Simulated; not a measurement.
# CHGeP (quintet): one geometry, many settings

Aim: run CHGeP (quintet) at one geometry under a spread of methods and options, and see what each costs and gives.

Program: an electronic-structure code, Gaussian basis. Level of theory: the settings change from run to run. These are calculated values, not measurements.

27 further runs of the same task are left out: 10 that didn't finish, 17 set aside as unsound or not needed.

### Step 1. What is computed

The geometry is a PBE0/def2-TZVP stationary point (not a proven minimum) of the parent state, kept for this charge and spin. No spin-orbit coupling is included. The filled d shell of Ge may be among the frozen orbitals whatever the setting's name suggests; the logs give the count.

4 atoms, charge 0, spin multiplicity 5.

Atoms are counted from 1 here; the program's logs count them from 0.

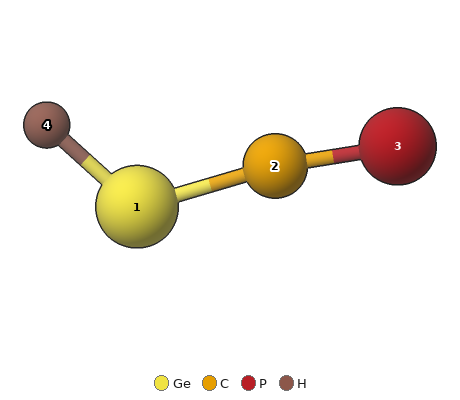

The geometry (germanium yellow, carbon amber, phosphorus red, hydrogen brown); atoms are numbered from 1 in the order of the file.

### Step 2. CASSCF(6,6)/6-31G

in.yaml

```yaml
crystal:
  periodic: [false, false, false]
  atoms:
    - {symbol: Ge, position_ang: [-0.000006, -0.362480, 1.077720]}
    - {symbol: C, position_ang: [0.000045, -0.223453, -0.743263]}
    - {symbol: P, position_ang: [-0.000013, -0.304738, -2.310287]}
    - {symbol: H, position_ang: [-0.000027, 0.890671, 1.975829]}
basis:
  gaussian: {orbitals: 6-31G}
magnetization: {spin_polarized: false, initial_magnetization: 4}
hamiltonian: {pseudopotentials: {relativity: scalar}}
correlation: {active_space: {window: {electrons: 6, orbitals: 6}}}
scf: {lower_state_search: light}
```

The run is started by

```sh
> dft run in.yaml --threads 1 --pin off --events-out ev --progress --plain --max-ram 2393MiB
```

The program printed:

```text
Functional definition: HF
  name "HF"
  cite "Fock, Z. Phys. 61, 126 (1930) doi:10.1007/BF01340294"
  parent pbe
  exchange = exact_x
  correlation = 0
555 factors; integrals over basis functions are off by at most 4.3e-4 eV
mean field evaluation 1: about -67265.8595 eV, gradient 1.3e1 eV
mean field evaluation 2: about -67265.9630 eV, gradient 1.3e1 eV
mean field evaluation 4: about -67267.7991 eV, gradient 3.3e0 eV
mean field evaluation 8: about -67268.0521 eV, gradient 6.8e-1 eV
mean field evaluation 16: about -67268.0785 eV, gradient 9.1e-6 eV
mean field evaluation 32: about -67267.4936 eV, gradient 1.5e0 eV
mean field evaluation 64: about -67267.4406 eV, gradient 9.0e-1 eV
mean field evaluation 96: about -67267.4708 eV, gradient 7.8e-2 eV
mean field -67268.07849300 eV, -2472.0562886764 hartree, gradient 9.1e-6 eV, S^2 6.000000; 8 other end points of the search recorded, 0 dependent functions left out
reference -67268.07849300 eV, -2472.0562886764 hartree; 29, 25 occupied and 24, 28 virtual orbitals, 555 factors
state -67269.06999569 eV, -2472.0927257283 hartree
Total energy: -67269.06999569 eV, -2472.0927257283 hartree
Relativity: scalar
```

It took 7 s on 1 thread of Arm Neoverse N1, shared host.

From the report: 36 determinants; active occupations 1.71, 1.17, 1.00, 1.00, 0.83, 0.28.

### Step 3. NEVPT2(4,7)/STO-3G

Changes to in.yaml since step 2:

```diff
@@ -8,6 +8,5 @@
 basis:
-  gaussian: {orbitals: 6-31G}
+  gaussian: {orbitals: STO-3G}
 magnetization: {spin_polarized: false, initial_magnetization: 4}
-hamiltonian: {pseudopotentials: {relativity: scalar}}
-correlation: {active_space: {window: {electrons: 6, orbitals: 6}}}
+correlation: {method: sc_nevpt2, electrons: outside_noble_gas, active_space: {window: {electrons: 4, orbitals: 7}}}
 scf: {lower_state_search: light}
```

Launched as before.

The program printed:

```text
Functional definition: HF
  name "HF"
  cite "Fock, Z. Phys. 61, 126 (1930) doi:10.1007/BF01340294"
  parent pbe
  exchange = exact_x
  correlation = 0
350 factors; integrals over basis functions are off by at most 2.0e-5 eV
mean field evaluation 1: about -66024.3607 eV, gradient 7.9e0 eV
mean field evaluation 2: about -66024.3954 eV, gradient 7.9e0 eV
mean field evaluation 4: about -66025.5576 eV, gradient 1.4e0 eV
mean field evaluation 8: about -66025.6186 eV, gradient 7.0e-3 eV
mean field evaluation 16: about -66025.4719 eV, gradient 6.2e-1 eV
mean field evaluation 32: about -66024.9150 eV, gradient 2.1e0 eV
mean field -66025.61864172 eV, -2426.3967313116 hartree, gradient 2.1e-6 eV, S^2 6.000000; 6 other end points of the search recorded, 0 dependent functions left out
reference -66025.61864172 eV, -2426.3967313116 hartree; 29, 25 occupied and 4, 8 virtual orbitals, 350 factors
state -66025.64118586 eV, -2426.3975597932 hartree
state -66025.64118586 eV, -2426.3975597932 hartree; corrected -66027.90486974 eV, -2426.4807486417 hartree
Total energy: -66027.90486974 eV, -2426.4807486417 hartree
```

Wall time 3.2 s (1 thread of Arm Neoverse N1, shared host).

From the report: 35 determinants; active occupations 1.00, 1.00, 1.00, 1.00, 0.00, 0.00, 0.00.

### Step 4. HF/cc-pVDZ

Changes to in.yaml since step 3:

```diff
@@ -8,5 +8,5 @@
 basis:
-  gaussian: {orbitals: STO-3G}
+  gaussian: {orbitals: cc-pVDZ}
 magnetization: {spin_polarized: false, initial_magnetization: 4}
-correlation: {method: sc_nevpt2, electrons: outside_noble_gas, active_space: {window: {electrons: 4, orbitals: 7}}}
-scf: {lower_state_search: light}
+hamiltonian: {xc: hf}
+output: {forces: true, orbitals: {seedname: orbitals}}
```

The command is unchanged.

The program printed:

```text
Functional definition: HF
  name "HF"
  cite "Fock, Z. Phys. 61, 126 (1930) doi:10.1007/BF01340294"
  parent pbe
  exchange = exact_x
  correlation = 0
696 factors; integrals over basis functions are off by at most 1.2e-3 eV
mean field evaluation 1: about -66782.6571 eV, gradient 1.5e1 eV
mean field evaluation 2: about -66782.6634 eV, gradient 1.5e1 eV
mean field evaluation 4: about -66784.9012 eV, gradient 3.5e0 eV
mean field evaluation 8: about -66785.2815 eV, gradient 1.7e-1 eV
mean field evaluation 16: about -66785.2829 eV, gradient 3.8e-6 eV
mean field evaluation 32: about -66785.0362 eV, gradient 4.8e-1 eV
mean field evaluation 64: about -66784.8012 eV, gradient 3.5e-1 eV
mean field evaluation 96: about -66784.6486 eV, gradient 5.1e0 eV
mean field evaluation 128: about -66766.0989 eV, gradient 9.0e0 eV
mean field -66785.28286905 eV, -2454.3138767469 hartree, gradient 3.8e-6 eV, S^2 6.000000; 5 other end points of the search recorded, 0 dependent functions left out
the calculation of the forces begins
reference -66785.28286905 eV, -2454.3138767469 hartree; 29, 25 occupied and 35, 39 virtual orbitals, 696 factors
Total energy: -66785.28286905 eV, -2454.3138767469 hartree
Atom 0 at    -0.000006    -0.362480     1.077720 Å, force     0.000021    -0.185085     1.869753 eV/Å
Atom 1 at     0.000045    -0.223453    -0.743263 Å, force     0.000108     0.282192     4.262379 eV/Å
Atom 2 at    -0.000013    -0.304738    -2.310287 Å, force    -0.000134    -0.172177    -6.047129 eV/Å
Atom 3 at    -0.000027     0.890671     1.975829 Å, force     0.000005     0.075069    -0.085003 eV/Å
Dipole moment:    -0.000011    -0.035678     0.248487 e Å
```

Run time: 8 s. Hardware: 1 thread of Arm Neoverse N1, shared host.

### Step 5. CCSD(T) on ROHF/cc-pVDZ

Changes to in.yaml since step 4:

```diff
@@ -10,3 +10,4 @@
 magnetization: {spin_polarized: false, initial_magnetization: 4}
-hamiltonian: {xc: hf}
-output: {forces: true, orbitals: {seedname: orbitals}}
+correlation: {method: ccsd_t, electrons: outside_noble_gas}
+accuracy: high
+output: {forces: true}
```

The command is unchanged.

The program printed:

```text
Functional definition: HF
  name "HF"
  cite "Fock, Z. Phys. 61, 126 (1930) doi:10.1007/BF01340294"
  parent pbe
  exchange = exact_x
  correlation = 0
1300 factors; integrals over basis functions are off by at most 4.4e-9 eV
mean field evaluation 1: about -66782.6489 eV, gradient 1.5e1 eV
mean field evaluation 2: about -66782.6620 eV, gradient 1.5e1 eV
mean field evaluation 4: about -66784.9011 eV, gradient 3.5e0 eV
mean field evaluation 8: about -66785.2817 eV, gradient 1.7e-1 eV
mean field evaluation 16: about -66785.2830 eV, gradient 1.8e-8 eV
mean field evaluation 32: about -66785.2830 eV, gradient 4.4e-4 eV
mean field evaluation 64: about -66784.8013 eV, gradient 3.5e-1 eV
mean field evaluation 96: about -66784.8348 eV, gradient 1.3e0 eV
mean field evaluation 128: about -66784.7210 eV, gradient 2.4e-4 eV
mean field evaluation 160: about -66780.8387 eV, gradient 1.6e-1 eV
mean field evaluation 192: about -66780.9936 eV, gradient 6.8e-1 eV
mean field evaluation 224: about -66781.1493 eV, gradient 1.4e0 eV
mean field evaluation 256: about -66780.8821 eV, gradient 3.3e-3 eV
mean field evaluation 288: about -66782.0114 eV, gradient 3.0e-4 eV
mean field evaluation 320: about -66784.7742 eV, gradient 4.5e-2 eV
mean field evaluation 352: about -66784.0052 eV, gradient 3.4e-1 eV
mean field evaluation 384: about -66782.4092 eV, gradient 1.4e1 eV
mean field evaluation 416: about -66781.1620 eV, gradient 1.1e-2 eV
mean field evaluation 448: about -66780.8821 eV, gradient 8.9e-4 eV
mean field evaluation 480: about -66782.1133 eV, gradient 1.2e0 eV
mean field evaluation 512: about -66784.7210 eV, gradient 9.4e-4 eV
mean field evaluation 544: about -66780.9933 eV, gradient 1.5e-1 eV
mean field evaluation 576: about -66781.4264 eV, gradient 3.7e-1 eV
mean field evaluation 608: about -66780.8372 eV, gradient 8.8e-4 eV
mean field -66785.28302229 eV, -2454.3138823785 hartree, gradient 2.9e-8 eV, S^2 6.000000; 12 other end points of the search recorded, 0 dependent functions left out
mean field evaluation 640: about -66782.5554 eV, gradient 1.4e1 eV
mean field evaluation 672: about -66785.4971 eV, gradient 1.2e0 eV
mean field evaluation 704: about -66785.1217 eV, gradient 8.9e-1 eV
determinant -66785.28302229 eV, -2454.3138823785 hartree, with singles and doubles -66793.31927579 eV, -2454.6092092474 hartree
determinant -66784.77421950 eV, -2454.2951842207 hartree, with singles and doubles -66792.71620471 eV, -2454.5870467939 hartree
determinant -66784.72103924 eV, -2454.2932298824 hartree, with singles and doubles -66792.73693574 eV, -2454.5878086452 hartree
determinant -66784.01213455 eV, -2454.2671781153 hartree, with singles and doubles -66791.96668506 eV, -2454.5595024548 hartree
determinant -66782.72763265 eV, -2454.2199735412 hartree, with singles and doubles -66791.46811050 eV, -2454.5411801776 hartree
determinant -66782.01142033 eV, -2454.1936532241 hartree, with singles and doubles -66790.60880387 eV, -2454.5096012414 hartree
20 core orbitals not correlated: weight in the atoms' cores, before any rotation towards them, 0.999 or more for the frozen orbitals, at most 0.001 for the correlated occupied ones
reference -66785.28302229 eV, -2454.3138823785 hartree; 9, 5 occupied and 35, 39 virtual orbitals, 1300 factors
second order -6.77568925 eV of doubles, -0.15942224 eV of singles
cycle   1  -8.03707579 eV  change   -8.2e-4 eV  update   3.9e-3
cycle   2  -8.03856694 eV  change   -1.5e-3 eV  update   3.0e-3
cycle   3  -8.03936745 eV  change   -8.0e-4 eV  update   2.0e-3
cycle   4  -8.04031419 eV  change   -9.5e-4 eV  update   1.1e-3
cycle   5  -8.04244592 eV  change   -2.1e-3 eV  update   4.2e-4
cycle   6  -8.04305516 eV  change   -6.1e-4 eV  update   2.2e-4
cycle   7  -8.04286500 eV  change    1.9e-4 eV  update   1.4e-4
cycle   8  -8.04276720 eV  change    9.8e-5 eV  update   7.2e-5
cycle   9  -8.04274753 eV  change    2.0e-5 eV  update   4.8e-5
cycle  10  -8.04274778 eV  change   -2.5e-7 eV  update   2.2e-5
cycle  11  -8.04274394 eV  change    3.8e-6 eV  update   1.4e-5
cycle  12  -8.04273455 eV  change    9.4e-6 eV  update   8.0e-6
cycle  13  -8.04273711 eV  change   -2.6e-6 eV  update   4.3e-6
cycle  14  -8.04273982 eV  change   -2.7e-6 eV  update   2.1e-6
cycle  15  -8.04274081 eV  change   -9.9e-7 eV  update   7.8e-7
cycle  16  -8.04274052 eV  change    2.9e-7 eV  update   3.3e-7
cycle  17  -8.04274020 eV  change    3.1e-7 eV  update   1.8e-7
cycle  18  -8.04274007 eV  change    1.3e-7 eV  update   7.8e-8
cycle  19  -8.04274008 eV  change   -1.1e-8 eV  update   4.8e-8
cycle  20  -8.04274008 eV  change    3.5e-9 eV  update   3.8e-8
cycle  21  -8.04274018 eV  change   -1.1e-7 eV  update   8.5e-8
cycle  22  -8.04274019 eV  change   -5.2e-9 eV  update   3.0e-8
cycle  23  -8.04274020 eV  change   -8.7e-9 eV  update   1.4e-8
cycle  24  -8.04274020 eV  change   -1.6e-9 eV  update   8.0e-9
cycle  25  -8.04274020 eV  change   6.1e-10 eV  update   5.5e-9
cycle  26  -8.04274020 eV  change  -3.3e-10 eV  update   4.3e-9
cycle  27  -8.04274020 eV  change   2.3e-10 eV  update   3.7e-9
cycle  28  -8.04274020 eV  change   4.2e-10 eV  update   3.1e-9
cycle  29  -8.04274020 eV  change   6.3e-12 eV  update   2.0e-9
cycle  30  -8.04274020 eV  change   4.0e-10 eV  update   1.1e-9
perturbative correction -0.34169202 eV, -0.0125569502 hartree
the calculation of the forces begins
Total energy: -66793.66745451 eV, -2454.6220045795 hartree
Atom 0 at    -0.000006    -0.362480     1.077720 Å, force     0.000019    -0.504365     1.580726 eV/Å
Atom 1 at     0.000045    -0.223453    -0.743263 Å, force     0.000209     0.334570     6.247809 eV/Å
Atom 2 at    -0.000013    -0.304738    -2.310287 Å, force    -0.000223    -0.261807    -8.036668 eV/Å
Atom 3 at    -0.000027     0.890671     1.975829 Å, force    -0.000005     0.431602     0.208134 eV/Å
Dipole moment:    -0.000011    -0.017813     0.228618 e Å
```

Wall time 92 s (1 thread of Arm Neoverse N1, shared host); peak memory 0.38 GiB.

From the report: correlation -8.3844 eV; T1 0.032; largest double amplitude 0.10.

### Step 6. CCSD on ROHF/cc-pVDZ

Changes to in.yaml since step 5:

```diff
@@ -10,4 +10,3 @@
 magnetization: {spin_polarized: false, initial_magnetization: 4}
-correlation: {method: ccsd_t, electrons: outside_noble_gas}
-accuracy: high
-output: {forces: true}
+correlation: {method: ccsd, electrons: outside_noble_gas}
+scf: {lower_state_search: off}
```

Same command.

The program printed:

```text
Functional definition: HF
  name "HF"
  cite "Fock, Z. Phys. 61, 126 (1930) doi:10.1007/BF01340294"
  parent pbe
  exchange = exact_x
  correlation = 0
these checks for a lower state are left out or cut short: stability, starts, cluster_reference, orbital_swaps, neighbouring_geometries, increment
696 factors; integrals over basis functions are off by at most 1.2e-3 eV
mean field evaluation 1: about -66782.6571 eV, gradient 1.5e1 eV
mean field evaluation 2: about -66782.6634 eV, gradient 1.5e1 eV
mean field evaluation 4: about -66784.9012 eV, gradient 3.5e0 eV
mean field evaluation 8: about -66785.2815 eV, gradient 1.7e-1 eV
mean field -66785.28286905 eV, -2454.3138767469 hartree, gradient 2.4e-6 eV, S^2 6.000000; 0 other end points of the search recorded, 0 dependent functions left out
20 core orbitals not correlated: weight in the atoms' cores, before any rotation towards them, 0.999 or more for the frozen orbitals, at most 0.001 for the correlated occupied ones
reference -66785.28286905 eV, -2454.3138767469 hartree; 9, 5 occupied and 35, 39 virtual orbitals, 696 factors
second order -6.77565492 eV of doubles, -0.15942203 eV of singles
cycle   1  -7.60256651 eV  change   -6.6e-1 eV  update   8.6e-2
cycle   2  -7.94427253 eV  change   -3.4e-1 eV  update   3.7e-2
cycle   3  -8.01001692 eV  change   -6.6e-2 eV  update   2.2e-2
cycle   4  -8.02560723 eV  change   -1.6e-2 eV  update   1.4e-2
cycle   5  -8.03623823 eV  change   -1.1e-2 eV  update   7.9e-3
cycle   6  -8.04026622 eV  change   -4.0e-3 eV  update   3.9e-3
cycle   7  -8.04160677 eV  change   -1.3e-3 eV  update   1.9e-3
cycle   8  -8.04243448 eV  change   -8.3e-4 eV  update   1.1e-3
cycle   9  -8.04240583 eV  change    2.9e-5 eV  update   6.5e-4
cycle  10  -8.04269513 eV  change   -2.9e-4 eV  update   3.4e-4
cycle  11  -8.04284924 eV  change   -1.5e-4 eV  update   1.9e-4
cycle  12  -8.04279260 eV  change    5.7e-5 eV  update   1.0e-4
cycle  13  -8.04277060 eV  change    2.2e-5 eV  update   6.1e-5
cycle  14  -8.04273484 eV  change    3.6e-5 eV  update   3.8e-5
cycle  15  -8.04273591 eV  change   -1.1e-6 eV  update   2.4e-5
cycle  16  -8.04272562 eV  change    1.0e-5 eV  update   1.4e-5
Total energy: -66793.32559467 eV, -2454.6094414619 hartree
Checks for a lower state left out: stability, starts, cluster_reference, orbital_swaps, neighbouring_geometries, increment
```

It took 4.2 s on 1 thread of Arm Neoverse N1, shared host.

From the report: correlation -8.0427 eV; T1 0.032; largest double amplitude 0.10.

[end of part 1 of 2]
